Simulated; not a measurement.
# Quasiparticle gap of AlH3 (R-3c), part 2 of 2

Aim: the quasiparticle gap of AlH3 (R-3c), starting from r2SCAN.

r2SCAN, then G0W0 on it, plane waves, PAW. Known limits of the many-body steps: finite bands, screening cutoff and k mesh; no spin-orbit coupling in G0W0.

So far. Step 2 (Bands along the symmetry lines): Over mesh and path the gap is 2.944 eV, from k = (0.566, 0.000, 0.434) to k = Γ. The least direct gap found is 3.047 eV, at k = Γ. On the 6×6×6 mesh alone the same run gives 2.962 eV, so that mesh misses an edge of r2SCAN: 2.962 − 2.944 = +0.018 eV.

In doubt: masses and optical values from hybrid runs of this build are listed as unsure (in some of the runs), which bears on the screening that GW takes from such a start.

**3. G0W0 on the 4×4×4 mesh**

G0W0 replaces the xc potential by a self-energy built once from the orbitals of the start. Levels are corrected in the window of bands that the input names, at points of the mesh.

This step: G0W0 on r2SCAN, plane waves, PAW.

File input.yaml:

```yaml
crystal:
  lattice:
    - [2.22465, 1.2844022764, 3.9345666667]
    - [-2.22465, 1.2844022764, 3.9345666667]
    - [0.0, -2.5688045527, 3.9345666667]
  atoms:
    - { symbol: Al, position: [0.0, 0.0, 0.0] }
    - { symbol: Al, position: [0.5, 0.5, 0.5] }
    - { symbol: H, position: [0.878, 0.622, 0.25] }
    - { symbol: H, position: [0.25, 0.878, 0.622] }
    - { symbol: H, position: [0.622, 0.25, 0.878] }
    - { symbol: H, position: [0.122, 0.378, 0.75] }
    - { symbol: H, position: [0.75, 0.122, 0.378] }
    - { symbol: H, position: [0.378, 0.75, 0.122] }
kpoints:
  mp_grid: { grid: [4, 4, 4] }
hamiltonian:
  xc: r2scan
scf:
  occupations: { method: fixed }
gw:
  n_empty_bands: 605
  ecut_chi: 250.0
  qp_bands: [v2, c2]
  qp_kpoints: band_edges
  screening: { model: contour_deformation }
```

The run is started by

```bash
$ dft run input.yaml --threads 3 --pin off --max-ram 64512MiB --backend cuda --events-out ev --progress --plain --runs-dir out --devices 1 --max-vram 24GiB  # rebuilt from the run's record
```

Numbers of over 12 decimals in the logs are rounded to 6 here.

Output:

```text
GPUs: using 1 of 1 available (devices: 1).
[...]
GPU FFT provider: cuFFT
GPU libraries: cuBLAS 13.8.2, cuFFT 12.4.0, cuSOLVER 12.3.4
Crystal: 8 atoms, lattice volume = 67.454 Å³
Basis set: ecut = 500 eV, 1701 PW (Γ), exchange–correlation on 144×144×144 points (64 copies of the dense FFT grid, shifted against one another)
Bands: 14, of which v1, the nominal top of the filled ones, is band 6 counted from 1 (5 counted from 0)
Symmetry: 12 space group operations
[...]
k-points: 13 of 64
[...]
GPU buffer pool allocated for 46656 grid points (all kernels)
[...]
SCF iter   1: F=—  HF=-1177.011571 eV  |F-HF|=—  |Δ(HF+E_count)|=         —  Δρ=4.14e-3  dr2=1.16e-2  dr2_τ=3.12e-2  ethr=1.77e-3  ⟨swp⟩=4.2  Hψ=956  notcnv=0  defer=63
[...]
SCF iter   6: F=-1177.041654 eV  HF=-1177.041653 eV  |F-HF|=1.07e-7  |Δ(HF+E_count)|=   4.02e-7  Δρ=1.38e-5  dr2=9.16e-8  dr2_τ=1.62e-9  ethr=8.33e-10  ⟨swp⟩=5.9  Hψ=1101  notcnv=0
SCF 1 converged in 6 iterations: F = -1177.041654 eV  dr2 = 9.16e-8
[...]
NSCF: frozen V_eff on 13 k-points, pencils in batches of 32, up to order 56
the band table was solved once the SCF had ended and its energy, with any forces and stress, was formed, with the checks that follow a solve (1163 applications of the Hamiltonian). They found nothing against the state; the energy, forces and stress were not computed again (output.eigenvalues in the input reference)
[...]
NSCF: frozen V_eff on 13 k-points
G₀W₀ screening: q 1/13
[... further progress lines ...]
[...]
SCF converged after 6 iterations
Free energy (F): -1177.041654 eV
[...]
Internal energy: -1177.041654 eV  (E = F + TS)
E sigma→0 (E₀):  -1177.041654 eV
Fermi energy:    0.759845 eV
[...]
--- Band table (eV; the first three rows and the last of 13) ---
  k-point 0: bands = [... 2 lower, -1.0295, -1.0295, 0.6783, 0.6783, 3.7250, 7.3563, 7.4027, 7.4027, ... 4 higher]
  k-point 1: bands = [... 2 lower, -1.4079, -1.1053, 0.0303, 0.2687, 4.7355, 6.5135, 7.3820, 7.8934, ... 4 higher]
  k-point 2: bands = [... 2 lower, -0.9543, -0.9543, -0.5907, -0.5907, 5.3978, 5.3978, 9.1016, 9.1016, ... 4 higher]
  k-point 12: bands = [... 2 lower, -0.4932, -0.4932, -0.4932, -0.4932, 6.3367, 6.3367, 9.8990, 9.8990, ... 4 higher]
--- G₀W₀: contour deformation, 7 samples at zero and on the imaginary axis and 2 off it, 64 q-points, 605 empty bands' worth ---
  eigenvalues of the whole cell's RPA ε∞ on this k-mesh (on a slab, of 1 + 4πα/V) = 3.6483, 3.6483, 3.7996; static W/v taken at q = 0 is 0.270530
  bands read: the sum over 611 bands ends inside a degenerate multiplet in 4 slots, whose members it reads at an even weight; the widest, k=2: bands 611 to 612 (counted from 1) at 1/2 each
  gw.qp_kpoints: band_edges: 11 of 13 stored k-points solved, in 1 pass; an edge of the gap read off the rows below is read off those points alone
    valence top: of the k-points left out ik 7 came nearest to being solved in a further pass, in band 6 (counted from 1, as in the quasiparticle table): it holds the edge there only if its correction is more favourable than any solved in that band by at least 0.503 eV; those differ by 0.047 eV
    conduction bottom: of the k-points left out ik 7 came nearest to being solved in a further pass, in band 7 (counted from 1, as in the quasiparticle table): it holds the edge there only if its correction is more favourable than any solved in that band by at least 1.292 eV; those differ by 0.262 eV
    ik  band        ε_KS         Σx   Σc(E_QP)       V_xc       Z   E_QP_lin       E_QP  E_QP is
     0     5      0.6783   -15.8667     1.9755   -12.5638  0.7879    -0.6688    -0.6491  root
     0     6      0.6783   -15.8667     1.9755   -12.5638  0.7879    -0.6688    -0.6491  root
     0     7      3.7250    -7.8247    -3.5159   -11.9249  0.8176     4.3118     4.3093  root
     0     8      7.3563    -3.5424    -3.9551    -7.8542  0.8250     7.7143     7.7131  root
     1     5      0.0303   -15.9421     2.1368   -12.4734  0.7830    -1.3231    -1.3014  root
     1     6      0.2687   -16.0051     2.0671   -12.6097  0.7851    -1.0802    -1.0594  root
     1     7      4.7355    -7.1879    -3.6474   -11.3886  0.8166     5.2912     5.2887  root
     1     8      6.5135    -5.5211    -3.9072    -9.9362  0.8170     7.0239     7.0215  root
     2     5     -0.5907   -16.1380     2.2953   -12.5088  0.7782    -1.9484    -1.9245  root
     2     6     -0.5907   -16.1380     2.2953   -12.5088  0.7782    -1.9484    -1.9245  root
     2     7      5.3978    -5.8271    -3.7213   -10.0441  0.8211     5.8955     5.8934  root
     2     8      5.3978    -5.8271    -3.7213   -10.0441  0.8211     5.8955     5.8934  root
     3     5     -1.1185   -15.9380     2.4393   -12.1638  0.7730    -2.4800    -2.4533  root
     3     6      0.7598   -15.6265     1.9088   -12.4080  0.7895    -0.5685    -0.5498  root
     3     7      5.7992    -7.6767    -3.8070   -12.0517  0.8086     6.3702     6.3673  root
     3     8      7.1699    -3.9172    -3.8908    -8.1406  0.8238     7.5035     7.5024  root
     4     5     -1.2379   -16.0349     2.4553   -12.2619  0.7717    -2.5818    -2.5557  root
     4     6      0.6010   -16.0610     1.9830   -12.7598  0.7874    -0.7365    -0.7171  root
     4     7      6.9072    -6.1193    -3.9664   -10.6005  0.8109     7.4247     7.4220  root
     4     8      7.4644    -4.9059    -4.0305    -9.3679  0.8146     7.8977     7.8958  root
     6     5     -2.3065   -16.5445     2.9227   -12.2574  0.7577    -3.7049    -3.6709  root
     6     6      0.7521   -15.2794     1.8515   -12.1376  0.7908    -0.5562    -0.5383  root
     6     7      6.9109    -4.5795    -3.8078    -8.7100  0.8218     7.2345     7.2336  root
     6     8      8.9093    -6.5081    -4.3319   -11.3650  0.7907     9.4383     9.4342  root
     8     5     -0.2539   -16.2389     2.2246   -12.6802  0.7805    -1.6106    -1.5880  root
     8     6      0.4656   -16.1534     1.9767   -12.8733  0.7868    -0.8568    -0.8378  root
     8     7      6.4317    -5.2727    -3.8055    -9.5218  0.8192     6.8771     6.8754  root
     8     8      6.5087    -6.7444    -3.9973   -11.3199  0.8094     7.0902     7.0869  root
     9     5     -0.9007   -16.1813     2.3392   -12.5259  0.7756    -2.2414    -2.2168  root
     9     6      0.5237   -15.9909     2.0078   -12.6621  0.7868    -0.8171    -0.7973  root
     9     7      6.0182    -5.4764    -3.7503    -9.6692  0.8197     6.4624     6.4607  root
     9     8      7.3863    -5.7192    -4.0729   -10.3117  0.8103     7.9086     7.9059  root
    10     5     -0.7156   -16.1752     2.2759   -12.5922  0.7775    -2.0458    -2.0227  root
    10     6      0.6652   -15.9677     1.9591   -12.6956  0.7880    -0.6669    -0.6478  root
    10     7      7.0277    -5.5062    -3.8924    -9.8235  0.8152     7.4542     7.4525  root
    10     8      7.6194    -5.0263    -4.1107    -9.6175  0.8114     8.1024     8.1000  root
    11     5      0.1080   -16.1436     2.0958   -12.7311  0.7837    -1.2293    -1.2086  root
    11     6      0.1080   -16.1436     2.0958   -12.7311  0.7837    -1.2293    -1.2086  root
    11     7      7.3213    -4.8942    -3.9990    -9.3401  0.8151     7.7702     7.7682  root
    11     8      7.3213    -4.8942    -3.9990    -9.3401  0.8151     7.7702     7.7682  root
    12     5     -0.4932   -16.2520     2.2976   -12.6168  0.7783    -1.8544    -1.8307  root
    12     6     -0.4932   -16.2520     2.2976   -12.6168  0.7783    -1.8544    -1.8307  root
    12     7      6.3367    -5.7619    -3.9103   -10.1770  0.8177     6.8438     6.8415  root
    12     8      6.3367    -5.7619    -3.9103   -10.1770  0.8177     6.8438     6.8415  root
```

Run time: 17 s. Hardware: 1 × NVIDIA H100 80GB HBM3 (shared by 3 runs) with 3 threads of AMD EPYC 7R13 (Zen 3), shared host; peak memory 2.2 GiB.

Numbers from this step:

| Item | Value |
| --- | --- |
| bands summed | 611 |
| RPA ε∞ on this mesh (eigenvalues) | 3.648, 3.648, 3.800 |
| plane waves in the screening matrix | 587 |
| q-points in the mesh | 64 |
| G0W0 gap over the corrected points | 4.848 eV |
| k of the valence top | 0, -0.5, -0.5 |
| k of the conduction bottom | 0, 0, 0 |
| starting gap on the mesh | 2.965 eV |
| Z at the valence top | 0.7908 |
| Z at the conduction bottom | 0.8176 |
| least direct G0W0 gap over the corrected points | 4.958 eV |

Over 11 of 13 irreducible mesh points the G0W0 gap is 4.848 eV, from k = (0.000, -0.500, -0.500) to k = Γ. The r2SCAN gap of this run on the mesh is 2.965 eV. Other states bound it: the two that bound the G0W0 gap lie 2.973 eV apart in r2SCAN, so state for state the correction is 4.848 − 2.973 = +1.875 eV, while gap against gap it is 4.848 − 2.965 = +1.883 eV. The start of this run differs from the step before in mesh (6×6×6 and 4×4×4).

Labels follow the order of the start: v1 is the top filled band, c1 the lowest empty one; levels that stay degenerate share a row, the window can cut a multiplet, doubted levels are not marked in this list, bands outside the window were not corrected, and the list may be a part of the corrected levels. The levels before and after the correction (eV, zero at the valence-band top of each column):

```
           conduction bottom  valence top
Kohn-Sham               2.97         0.00
     G0W0               4.85         0.00
```

```
                      level  occupation  energy (eV)
Kohn-Sham           Γ v2-v1           2       -0.082
Kohn-Sham              Γ c1           0        2.965
Kohn-Sham              Γ c2           0        6.596
Kohn-Sham  (0 -0.5 -0.5) v2           2       -3.066
Kohn-Sham  (0 -0.5 -0.5) v1           2       -0.008
Kohn-Sham  (0 -0.5 -0.5) c1           0        6.151
Kohn-Sham  (0 -0.5 -0.5) c2           0        8.149
     G0W0           Γ v2-v1           2       -0.111
     G0W0              Γ c1           0        4.848
     G0W0              Γ c2           0        8.251
     G0W0  (0 -0.5 -0.5) v2           2       -3.133
     G0W0  (0 -0.5 -0.5) v1           2        0.000
     G0W0  (0 -0.5 -0.5) c1           0        7.772
     G0W0  (0 -0.5 -0.5) c2           0        9.972
```

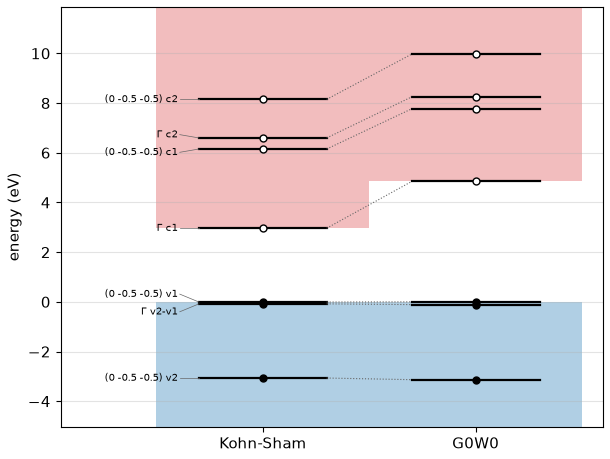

Levels before and after the correction. Shaded: valence and conduction bands. Filled marks are occupied levels, open marks empty ones.

The parts of the quasiparticle energy for the two states that bound the G0W0 gap, in eV on the run's own scale (QP = start + Σx + Σc − Vxc, with Σc at the quasiparticle energy):

```
             edge                        k  band  start       Σx      Σc      Vxc      Z      QP
      valence top  (0.000, -0.500, -0.500)     6  0.752  −15.279   1.851  −12.138  0.791  −0.538
conduction bottom                        Γ     7  3.725   −7.825  −3.516  −11.925  0.818   4.309
```

**4. The runs together**

Each gap is the least one over the points named; times are wall times on shared hosts, not benchmarks. A G0W0 time includes the run's own self-consistent start. Rows marked * are further runs, not shown as steps, whose inputs differ from the G0W0 step on the same start in the columns given; solver thresholds can differ too.

```
       level   mesh       files, cutoff    bands summed, screening                            points  gap (eV)              valence top  conduction bottom  least direct gap (eV)   time
      r2SCAN  6×6×6  soft_2 PAW, 500 eV                          -                     mesh and path     2.944    (0.566, 0.000, 0.434)                  Γ                  3.047  8.7 s
G0W0@r2SCAN*  4×4×4  soft_2 PAW, 500 eV                 105, 75 eV  11 of 13 irreducible mesh points     4.637    (0.000, 0.250, 0.250)                  Γ                  4.728  6.1 s
G0W0@r2SCAN*  4×4×4  soft_2 PAW, 500 eV                287, 150 eV  11 of 13 irreducible mesh points     4.791  (0.000, -0.500, -0.500)                  Γ                  4.896  8.4 s
 G0W0@r2SCAN  4×4×4  soft_2 PAW, 500 eV                611, 250 eV  11 of 13 irreducible mesh points     4.848  (0.000, -0.500, -0.500)                  Γ                  4.958   17 s
G0W0@r2SCAN*  4×4×4  soft_2 PAW, 500 eV  611, 250 eV, plasmon pole  11 of 13 irreducible mesh points     4.822  (0.000, -0.500, -0.500)                  Γ                  4.929   26 s
```

**5. Results**

| Item | Value |
| --- | --- |
| r2SCAN gap over mesh and path | 2.944 eV, from k = (0.566, 0.000, 0.434) to k = Γ |
| G0W0@r2SCAN gap over 11 of 13 irreducible mesh points | 4.848 eV, from k = (0.000, -0.500, -0.500) to k = Γ |
| GW settings | 4×4×4 mesh, 605 empty bands, screening to 250 eV |
| known limits | finite bands, screening cutoff and k mesh; no spin-orbit coupling in G0W0 |

Over 11 of 13 irreducible mesh points the G0W0 gap is 4.848 eV, from k = (0.000, -0.500, -0.500) to k = Γ. The r2SCAN gap of this run on the mesh is 2.965 eV. Other states bound it: the two that bound the G0W0 gap lie 2.973 eV apart in r2SCAN, so state for state the correction is 4.848 − 2.973 = +1.875 eV, while gap against gap it is 4.848 − 2.965 = +1.883 eV. The valence state moves by −0.538 − 0.752 = −1.290 eV and the conduction state by 4.309 − 3.725 = +0.584 eV, on the run's own scale; how far single levels stand from their limit in bands is not shown. Over mesh and path, r2SCAN puts the valence top at k = (0.566, 0.000, 0.434), where no G0W0 correction was computed. The G0W0 gap over the whole zone is therefore not known from this run; at its settings it can only be equal to or under the 4.848 eV found, and no correction is carried over from another point. For the start itself the gap is 2.944 eV over mesh and path and 2.965 eV on the mesh of the G0W0 run, in runs that differ in mesh (6×6×6 and 4×4×4). From 105 bands and 75 eV to 611 bands and 250 eV the gap moves by 4.848 − 4.637 = +0.211 eV (rung by rung 4.637, 4.791, 4.848 eV); bands and screening cutoff rise together, so their parts are not told apart. The states that bound the gap change along the series, so no limit is drawn and it is not known. With the plasmon pole model in place of the contour deformation model and all else as in the G0W0@r2SCAN row with 611 bands, the gap differs by 4.822 − 4.848 = −0.026 eV. G0W0 on other starts in this series, not shown as steps and not all at these settings: 5.062 eV on HSE06 (4×4×4, soft_2 PAW, 611 bands, 250 eV) and 5.287 eV on PBE0 (4×4×4, soft_2 PAW, 611 bands, 250 eV). The G0W0 runs are scalar-relativistic. No pair of G0W0 runs that differ in the mesh alone is shown (4×4×4 is a supercell whose nearest images lie 18 Å apart), so the error from the mesh is not known here. G0W0@r2SCAN runs of this series with other atomic data on the same mesh, not shown as steps, give 4.741 eV (hard PAW, 1000 eV, 911 bands, screening to 325 eV); where bands and cutoffs differ too, the part of the files is not isolated.

[Paths, hosts, dates, memory and timing lines, banners, echoed tables and standing remarks are left out of the program output.]

[Logs are printed without paths, hosts, clocks, repeated set-up lines and the standing remarks that a program may print on its own settings, such as how far it seeks lower states.]

[Runs of the session that timed out or met a known fault of the program may be left out.]

[Cells called generated may have been cut or substituted from an entry of the Crystallography Open Database or the Materials Project.]

[Hosts, paths, dates, database ids (printed as entryN), source tags and the programs' standing remarks are cut or masked in the printed files.]

[Where an RPA ε∞ is given, it is that of the G0W0 mesh and is not shown converged in it. Names of k-points follow the symmetry that the program found, which can be lower than the space group named. Band edges on a path are those of the sampled points; other points can move an edge, and change direct to indirect where valleys lie close.]

[Hybrid gaps are those of their k-mesh and are not shown converged in it.]
